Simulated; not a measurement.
**Geometry relaxation of CH$_{4}$F$_{2}$Si**

The run: geometry relaxation of CH$_{4}$F$_{2}$Si. Method and program: RKS PBE0-D4/def2-SVP.

The input holds or restrains some coordinates. Figures and captions count atoms from 1; the log counts them from 0 in places.

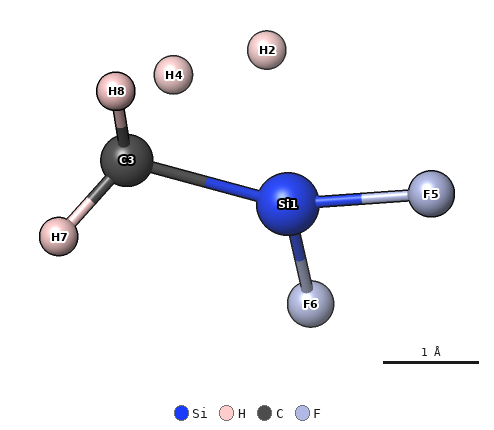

*The starting structure (ball-and-stick view, seen at a tilt; atoms are numbered from 1 in the order of the input).*

Bond lengths as drawn: C–H 1.09 Å, C–Si 1.80 Å and F–Si 1.58 to 1.60 Å.

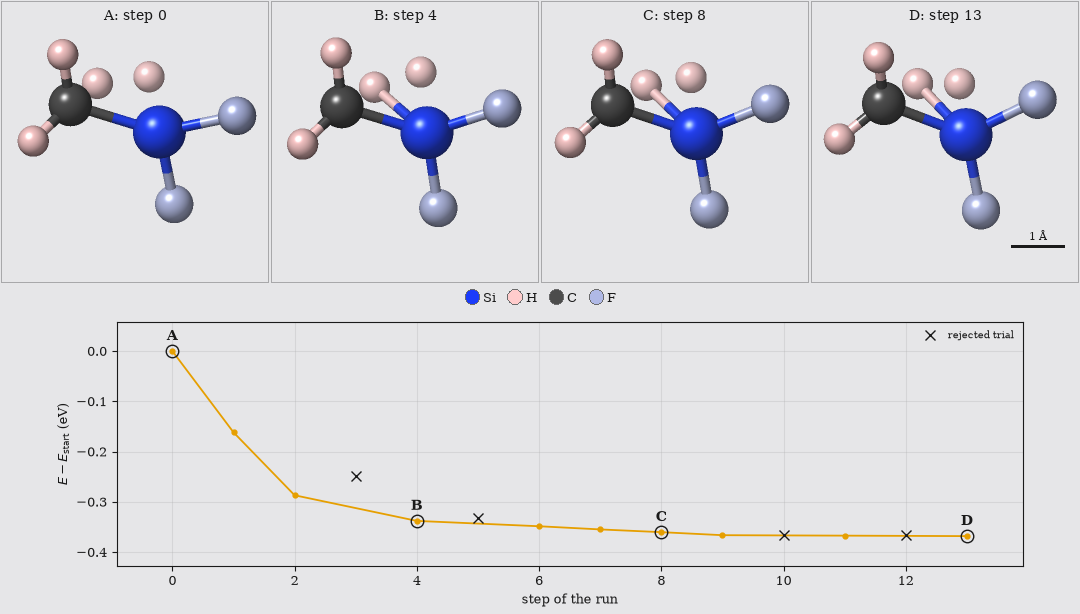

*Frames of the restrained relaxation (ball-and-stick view, seen at a tilt) above the curves, on which the letters mark them (the first geometry is step 0 here and step 1 in the log).*

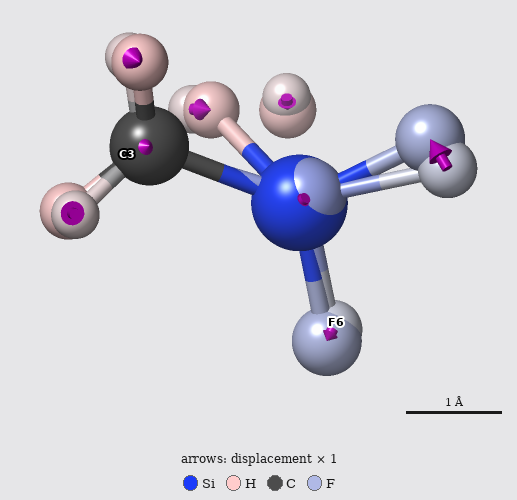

*Start (faint) and end (solid) with the displacements as pink arrows, at true length (ball-and-stick view, seen at a tilt). The two geometries are laid on each other by the best rigid fit.*

The atom that moves furthest after the best rigid fit is F5 (0.37 Å). By element the largest moves are F 0.37 Å, H 0.33 Å, C 0.14 Å, Si 0.11 Å. Among the contacts that change: Si1–H4 2.029 → 1.745 Å, Si1–C3 1.796 → 1.727 Å, Si1–F6 1.582 → 1.595 Å, C3–H7 1.090 → 1.096 Å. Among the angles that change: C3–Si1–F5 143.8° → 125.8°, F5–Si1–F6 97.9° → 109.4°, H7–C3–H8 107.6° → 116.0°. Over 13 geometry steps the energy falls by 0.368 eV. The largest force component left free by the constraints goes from 0.86 to 0.0051 eV/Å. The line search rejected the trial steps at points 3, 5, 10, 12 (counted from 0) and went back. (Atoms are counted from 1 in the order of the input.)

The input that produced these results follows, with the program's output.

Input file:
```yaml
crystal:
  periodic: [false, false, false]
  atoms:
    - {symbol: Si, position_ang: [-0.463400, 0.419600, 0.530100]}
    - {symbol: H, position_ang: [0.446400, -1.405700, 0.975600]}
    - {symbol: C, position_ang: [0.431700, 0.145700, -1.002100]}
    - {symbol: H, position_ang: [0.577800, -1.207600, -0.089100]}
    - {symbol: F, position_ang: [-0.439200, 1.222700, 1.913300]}
    - {symbol: F, position_ang: [-1.936700, -0.148400, 0.635300]}
    - {symbol: H, position_ang: [-0.058300, 0.423100, -1.935100]}
    - {symbol: H, position_ang: [1.441600, 0.550600, -1.027900]}
basis:
  gaussian: {orbitals: def2-SVP}
hamiltonian: {xc: pbe0, dispersion: d4}
relax: {f_tol: 0.04, max_steps: 150, escape_saddle: false, constraints: [{distance: [1, 3]}, {distance: [0, 1]}, {distance: [2, 3]}]}
```

Run as:
```bash
dft run in.yaml --threads 2 --pin off --events-out ev --progress --plain --max-ram 4352MiB
```

Output:
```
Functional definition: PBE0
  name "PBE0"
  cite "Adamo & Barone, J. Chem. Phys. 110, 6158 (1999) doi:10.1063/1.478522"
  cite "Perdew, Burke & Ernzerhof, Phys. Rev. Lett. 77, 3865 (1996) doi:10.1103/PhysRevLett.77.3865"
  parent pbe
  parameter a = 0.25
  parameter kappa = 0.804
  parameter beta = 0.06672455060314922
  exchange = (1 - a)*pbe_x(kappa = kappa, mu = beta*pi^2/3) + a*exact_x
  correlation = pbe_c(beta = beta)
832 factors; integrals over basis functions are off by at most 3.7e-4 eV
mean field evaluation 1: about -14387.8990 eV, gradient 5.7e1 eV
mean field evaluation 2: about -14380.1104 eV, gradient 7.6e1 eV
mean field evaluation 4: about -14395.0921 eV, gradient 5.1e0 eV
mean field evaluation 8: about -14395.1520 eV, gradient 3.4e-2 eV
mean field -14395.15203614 eV, -529.0120799438 hartree, gradient 4.9e-5 eV, S^2 0.000000; 0 other end points of the search recorded, 0 dependent functions left out
the calculation of the forces begins
reference -14395.15205972 eV, -529.0120808101 hartree; 21, 21 occupied and 59, 59 virtual orbitals, 832 factors
relax step   1: F+E_penalty+E_count = -14395.28519284 eV  Δ(F+E_penalty+E_count) = +0.000e0 eV  max|allowed force component| = 8.617e-1 eV/Å  Δτ_max = 0.0000 Å  (25 SCF iters, accepted)
  distance H 1 - H 3 held at 1.090915 Å   reaction = +4.3685e-1 eV/Å
  distance Si 0 - H 1 held at 2.087565 Å   reaction = +1.8181e0 eV/Å
  distance C 2 - H 3 held at 1.639004 Å   reaction = +7.5488e-1 eV/Å
these checks for a lower state are left out or cut short: starts, cluster_reference, orbital_swaps, neighbouring_geometries, increment
832 factors; integrals over basis functions are off by at most 4.0e-4 eV
mean field evaluation 16: about -14394.9301 eV, gradient 1.2e1 eV
mean field -14395.32477324 eV, -529.0184279148 hartree, gradient 2.4e-5 eV, S^2 0.000000; 0 other end points of the search recorded, 0 dependent functions left out
[... from here on the field's lines of each further geometry are left out, up to the last ...]
relax step   2: F+E_penalty+E_count = -14395.44681565 eV  Δ(F+E_penalty+E_count) = -1.616e-1 eV  max|allowed force component| = 8.203e-1 eV/Å  Δτ_max = 0.2128 Å  (29 SCF iters, accepted)
relax step   3: F+E_penalty+E_count = -14395.57203314 eV  Δ(F+E_penalty+E_count) = -1.252e-1 eV  max|allowed force component| = 3.456e-1 eV/Å  Δτ_max = 0.0729 Å  (29 SCF iters, accepted)
relax step   4: F+E_penalty+E_count = -14395.53314528 eV  Δ(F+E_penalty+E_count) = +3.889e-2 eV  max|allowed force component| = 6.846e-1 eV/Å  Δτ_max = 0.2000 Å  (30 SCF iters, rejected (line search))
relax step   5: F+E_penalty+E_count = -14395.62303229 eV  Δ(F+E_penalty+E_count) = -5.100e-2 eV  max|allowed force component| = 1.265e-1 eV/Å  Δτ_max = 0.0977 Å  (29 SCF iters, accepted)
relax step   6: F+E_penalty+E_count = -14395.61679838 eV  Δ(F+E_penalty+E_count) = +6.234e-3 eV  max|allowed force component| = 2.943e-1 eV/Å  Δτ_max = 0.1000 Å  (28 SCF iters, rejected (line search))
relax step   7: F+E_penalty+E_count = -14395.63367589 eV  Δ(F+E_penalty+E_count) = -1.064e-2 eV  max|allowed force component| = 4.532e-2 eV/Å  Δτ_max = 0.0489 Å  (25 SCF iters, accepted)
relax step   8: F+E_penalty+E_count = -14395.63998150 eV  Δ(F+E_penalty+E_count) = -6.306e-3 eV  max|allowed force component| = 4.814e-2 eV/Å  Δτ_max = 0.0488 Å  (25 SCF iters, accepted)
relax step   9: F+E_penalty+E_count = -14395.64543930 eV  Δ(F+E_penalty+E_count) = -5.458e-3 eV  max|allowed force component| = 7.475e-2 eV/Å  Δτ_max = 0.0750 Å  (28 SCF iters, accepted)
relax step  10: F+E_penalty+E_count = -14395.65145625 eV  Δ(F+E_penalty+E_count) = -6.017e-3 eV  max|allowed force component| = 5.049e-2 eV/Å  Δτ_max = 0.1080 Å  (27 SCF iters, accepted)
relax step  11: F+E_penalty+E_count = -14395.65077290 eV  Δ(F+E_penalty+E_count) = +6.834e-4 eV  max|allowed force component| = 1.928e-1 eV/Å  Δτ_max = 0.0964 Å  (28 SCF iters, rejected (line search))
relax step  12: F+E_penalty+E_count = -14395.65236242 eV  Δ(F+E_penalty+E_count) = -9.062e-4 eV  max|allowed force component| = 5.754e-2 eV/Å  Δτ_max = 0.0469 Å  (25 SCF iters, accepted)
relax step  13: F+E_penalty+E_count = -14395.65162826 eV  Δ(F+E_penalty+E_count) = +7.342e-4 eV  max|allowed force component| = 1.415e-1 eV/Å  Δτ_max = 0.0652 Å  (25 SCF iters, rejected (line search))
the calculation of the forces begins
reference -14395.52918713 eV, -529.0259399867 hartree; 21, 21 occupied and 59, 59 virtual orbitals, 832 factors
relax step  14: F+E_penalty+E_count = -14395.65330461 eV  Δ(F+E_penalty+E_count) = -9.422e-4 eV  max|allowed force component| = 5.068e-3 eV/Å  Δτ_max = 0.0326 Å  (24 SCF iters, accepted)
  distance H 1 - H 3 held at 1.090915 Å   reaction = +1.6643e-1 eV/Å
  distance Si 0 - H 1 held at 2.087565 Å   reaction = +1.3091e0 eV/Å
  distance C 2 - H 3 held at 1.639004 Å   reaction = -1.7550e-1 eV/Å
832 factors; integrals over basis functions are off by at most 3.6e-4 eV
mean field -14395.52916315 eV, -529.0259391058 hartree, gradient 8.0e-5 eV, S^2 0.000000; 1 other end points of the search recorded, 0 dependent functions left out
the calculation of the forces begins
reference -14395.52918713 eV, -529.0259399867 hartree; 21, 21 occupied and 59, 59 virtual orbitals, 832 factors
Total energy: -14395.65332858 eV, -529.0305021011 hartree
Atom 0 at    -0.506570     0.332763     0.473775 Å, force     0.510686    -1.162194     0.317856 eV/Å
Atom 1 at     0.304333    -1.522919     0.980537 Å, force    -0.473337     1.243163    -0.461924 eV/Å
Atom 2 at     0.450641     0.284294    -0.962757 Å, force    -0.009542     0.137944    -0.108525 eV/Å
Atom 3 at     0.545238    -0.995986     0.056198 Å, force    -0.025067    -0.219185     0.247409 eV/Å
Atom 4 at    -0.108997     1.062514     1.836148 Å, force     0.002052     0.002586     0.000976 eV/Å
Atom 5 at    -2.036069    -0.115919     0.539469 Å, force    -0.002461     0.000122    -0.001442 eV/Å
Atom 6 at    -0.034759     0.101266    -1.927826 Å, force     0.002694    -0.003995     0.005068 eV/Å
Atom 7 at     1.386083     0.853987    -0.995444 Å, force    -0.005025     0.001559     0.000581 eV/Å
Dipole moment:     0.050668     0.151122    -0.208826 e Å
```

Trajectory as extended XYZ (Å, eV, eV/Å), 14 frames, from step=1 to step=14:
```
8
Properties=species:S:1:pos:R:3:forces:R:3 step=1 energy=-14395.28519
Si   -0.4634    0.4196    0.5301    1.3571  -2.4515   0.0292
H     0.4464   -1.4057    0.9756   -0.2328   0.9543  -0.4531
C     0.4317    0.1457   -1.0021   -0.3685  -0.0958   0.5469
H     0.5778   -1.2076   -0.0891   -0.6990   1.3098   0.5085
F    -0.4392    1.2227    1.9133    0.6163   0.5105   0.0473
F    -1.9367   -0.1484    0.6353   -0.8251  -0.3151  -0.5634
H    -0.0583    0.4231   -1.9351   -0.3915   0.0624  -0.3731
H     1.4416    0.5506   -1.0279    0.5434   0.0255   0.2578
8
Properties=species:S:1:pos:R:3:forces:R:3 step=2 energy=-14395.44682
Si   -0.4206    0.2942    0.5380    0.1848  -0.5521  -0.2922
H     0.5477   -1.4838    1.0469   -0.9207   1.6999  -0.4712
C     0.4217    0.1640   -1.0324   -0.3335   0.3766   1.0096
H     0.4687   -1.0763    0.0380    0.4685  -0.4294  -0.6302
F    -0.3951    1.1926    1.8699    0.5416  -0.0262   0.0723
F    -1.9712   -0.1157    0.5374    0.0822  -0.3965  -0.2310
H    -0.1065    0.4756   -1.9593   -0.0414  -0.3547   0.3812
H     1.4551    0.5496   -1.0384    0.0185  -0.3175   0.1615
8
Properties=species:S:1:pos:R:3:forces:R:3 step=3 energy=-14395.57203
Si   -0.4496    0.3403    0.5173    0.4269  -1.2488   0.2786
H     0.5464   -1.4190    1.0379   -0.8175   1.4204  -0.5902
C     0.4089    0.1956   -1.0187   -0.0747   0.1430   0.4544
H     0.4750   -1.0853    0.0017    0.1412   0.0789  -0.0844
F    -0.3772    1.1738    1.8920    0.3456  -0.0003  -0.1690
F    -1.9766   -0.1571    0.5460    0.1949  -0.0808  -0.2423
H    -0.1047    0.4677   -1.9604    0.0446  -0.1739   0.2373
H     1.4776    0.4841   -1.0157   -0.2611  -0.1383   0.1156
8
Properties=species:S:1:pos:R:3:forces:R:3 step=4 energy=-14395.53314 accepted=F
Si   -0.4679    0.3289    0.4739    0.2340  -1.1926   1.0459
H     0.4768   -1.4492    1.0248   -0.5116   1.3005  -0.5606
C     0.3732    0.2313   -0.9900    0.5180  -0.2485  -0.1818
H     0.5408   -1.0574    0.0088   -0.3187  -0.0091   0.1891
F    -0.2003    1.1743    1.7986   -0.0415  -0.0159   0.2514
F    -1.9701   -0.1725    0.4623   -0.5495  -0.1142   0.2895
H    -0.1492    0.3894   -1.9237    0.0656   0.0113  -0.5736
H     1.3966    0.5552   -0.8547    0.6037   0.2685  -0.4600
8
Properties=species:S:1:pos:R:3:forces:R:3 step=5 energy=-14395.62303
Si   -0.4731    0.3400    0.4986    0.6064  -1.2348   0.5007
H     0.5245   -1.4146    1.0314   -0.7659   1.2755  -0.5568
C     0.3945    0.2288   -0.9999   -0.0070  -0.1148   0.1205
H     0.4855   -1.0685   -0.0024    0.0393   0.1384   0.0949
F    -0.2844    1.1609    1.8644    0.0579  -0.0612  -0.0986
F    -1.9866   -0.1708    0.5108   -0.0311  -0.0060   0.0118
H    -0.1132    0.4123   -1.9561    0.0801  -0.0339   0.0181
H     1.4527    0.5119   -0.9467    0.0202   0.0368  -0.0907
8
Properties=species:S:1:pos:R:3:forces:R:3 step=6 energy=-14395.61680 accepted=F
Si   -0.5124    0.3172    0.4847    0.9161  -1.0115   0.3128
H     0.4535   -1.4474    1.0424   -0.5926   1.2527  -0.5572
C     0.4063    0.2488   -0.9795    0.0937   0.0134  -0.1869
H     0.5593   -1.0230    0.0430   -0.3061  -0.1509   0.1360
F    -0.2131    1.0992    1.8438   -0.0417   0.0193   0.1507
F    -2.0423   -0.1366    0.5104    0.0824  -0.0768  -0.0223
H    -0.0980    0.3436   -1.9476   -0.0663  -0.1684  -0.0383
H     1.4466    0.5981   -0.9970   -0.0856   0.1222   0.2051
8
Properties=species:S:1:pos:R:3:forces:R:3 step=7 energy=-14395.63368
Si   -0.4834    0.3372    0.4944    0.6557  -1.2177   0.3998
H     0.4868   -1.4310    1.0331   -0.6983   1.2705  -0.5501
C     0.4016    0.2404   -0.9930    0.0047  -0.0694   0.0208
H     0.4974   -1.0522    0.0101    0.0033   0.0446   0.1294
F    -0.2532    1.1431    1.8586    0.0324  -0.0281  -0.0159
F    -1.9973   -0.1697    0.5160   -0.0132   0.0051  -0.0043
H    -0.1028    0.3736   -1.9584    0.0218  -0.0453   0.0247
H     1.4508    0.5586   -0.9608   -0.0065   0.0404  -0.0045
8
Properties=species:S:1:pos:R:3:forces:R:3 step=8 energy=-14395.63998
Si   -0.4893    0.3360    0.4894    0.6478  -1.1819   0.3771
H     0.4561   -1.4442    1.0325   -0.6501   1.2586  -0.5466
C     0.4077    0.2484   -0.9891    0.0226  -0.0041  -0.0425
H     0.5059   -1.0386    0.0210   -0.0025  -0.0387   0.1630
F    -0.2230    1.1237    1.8561    0.0134  -0.0201  -0.0048
F    -2.0049   -0.1629    0.5150   -0.0178   0.0039   0.0018
H    -0.0974    0.3307   -1.9601    0.0225  -0.0429   0.0481
H     1.4447    0.6069   -0.9646   -0.0360   0.0252   0.0039
8
Properties=species:S:1:pos:R:3:forces:R:3 step=9 energy=-14395.64544
Si   -0.4894    0.3366    0.4851    0.5121  -1.1834   0.3543
H     0.4177   -1.4647    1.0238   -0.5955   1.2488  -0.5179
C     0.4183    0.2545   -0.9872    0.0133   0.0470   0.0613
H     0.5190   -1.0269    0.0297   -0.0053  -0.0863   0.1845
F    -0.1944    1.0996    1.8596    0.0456  -0.0126  -0.0491
F    -2.0124   -0.1409    0.5165    0.0125  -0.0140  -0.0060
H    -0.0872    0.2617   -1.9595   -0.0016  -0.0046   0.0086
H     1.4283    0.6800   -0.9679    0.0189   0.0051  -0.0358
8
Properties=species:S:1:pos:R:3:forces:R:3 step=10 energy=-14395.65146
Si   -0.5012    0.3349    0.4781    0.5010  -1.1385   0.3611
H     0.3485   -1.4995    0.9987   -0.5202   1.2304  -0.4733
C     0.4347    0.2816   -0.9697    0.0413   0.0878  -0.1341
H     0.5325   -1.0010    0.0459   -0.0074  -0.2017   0.2421
F    -0.1399    1.0738    1.8460    0.0178   0.0030   0.0053
F    -2.0260   -0.1300    0.5270   -0.0115  -0.0083  -0.0043
H    -0.0585    0.1594   -1.9398   -0.0151   0.0033  -0.0028
H     1.4097    0.7808   -0.9862   -0.0058   0.0241   0.0061
8
Properties=species:S:1:pos:R:3:forces:R:3 step=11 energy=-14395.65077 accepted=F
Si   -0.5045    0.3343    0.4723    0.4425  -1.1475   0.4083
H     0.2833   -1.5325    0.9748   -0.4094   1.2758  -0.4607
C     0.4534    0.2861   -0.9584    0.1559   0.2743  -0.3866
H     0.5489   -0.9890    0.0670   -0.0492  -0.3125   0.2475
F    -0.0972    1.0623    1.8331   -0.0270  -0.0142  -0.0093
F    -2.0311   -0.1224    0.5354   -0.0346   0.0227   0.0251
H    -0.0380    0.0882   -1.9244    0.1147   0.0181   0.1802
H     1.3852    0.8730   -0.9997   -0.1928  -0.1168  -0.0044
8
Properties=species:S:1:pos:R:3:forces:R:3 step=12 energy=-14395.65236
Si   -0.5046    0.3330    0.4745    0.5186  -1.1426   0.3748
H     0.3287   -1.5089    0.9951   -0.5194   1.2197  -0.4941
C     0.4453    0.2794   -0.9654    0.0096   0.1452  -0.1841
H     0.5354   -1.0034    0.0507    0.0164  -0.1927   0.2705
F    -0.1201    1.0645    1.8404   -0.0083   0.0016  -0.0085
F    -2.0330   -0.1207    0.5291    0.0024  -0.0040   0.0059
H    -0.0482    0.1305   -1.9332    0.0165   0.0018   0.0276
H     1.3964    0.8255   -0.9912   -0.0358  -0.0290   0.0080
8
Properties=species:S:1:pos:R:3:forces:R:3 step=13 energy=-14395.65163 accepted=F
Si   -0.5047    0.3338    0.4749    0.4755  -1.1992   0.3205
H     0.2768   -1.5380    0.9685   -0.4019   1.2809  -0.4332
C     0.4582    0.2814   -0.9586    0.1042   0.2534  -0.1880
H     0.5545   -0.9965    0.0631   -0.0834  -0.2283   0.2249
F    -0.0996    1.0716    1.8321   -0.0178  -0.0401  -0.0318
F    -2.0332   -0.1202    0.5435    0.0035   0.0349   0.0142
H    -0.0318    0.0862   -1.9227    0.0614  -0.0057   0.0963
H     1.3798    0.8817   -1.0007   -0.1415  -0.0959  -0.0028
8
Properties=species:S:1:pos:R:3:forces:R:3 step=14 energy=-14395.65330
Si   -0.5066    0.3328    0.4738    0.5107  -1.1622   0.3179
H     0.3043   -1.5229    0.9805   -0.4733   1.2432  -0.4619
C     0.4506    0.2843   -0.9628   -0.0095   0.1379  -0.1085
H     0.5452   -0.9960    0.0562   -0.0251  -0.2192   0.2474
F    -0.1090    1.0625    1.8361    0.0021   0.0026   0.0010
F    -2.0361   -0.1159    0.5395   -0.0025   0.0001  -0.0014
H    -0.0348    0.1013   -1.9278    0.0027  -0.0040   0.0051
H     1.3861    0.8540   -0.9954   -0.0050   0.0016   0.0006
```

Key numbers:

| quantity | value |
| --- | --- |
| outcome | converged under the restraints of the input |
| total energy | −14395.6533 eV |
| mean-field energy | −14395.5292 eV |
| dispersion energy | −0.1241 eV |
| SCF solution under orbital rotations | stable |
| largest force (length of the vector) at the end, held atoms and coordinates included | 1.408 eV/Å |
| dipole moment | 1.26 D |
| hardware | 2 threads of AMD EPYC, 15 GiB of memory available, shared host |
| wall time | 11 s (CPU time 20 s) |
| peak memory | 0.17 GiB |
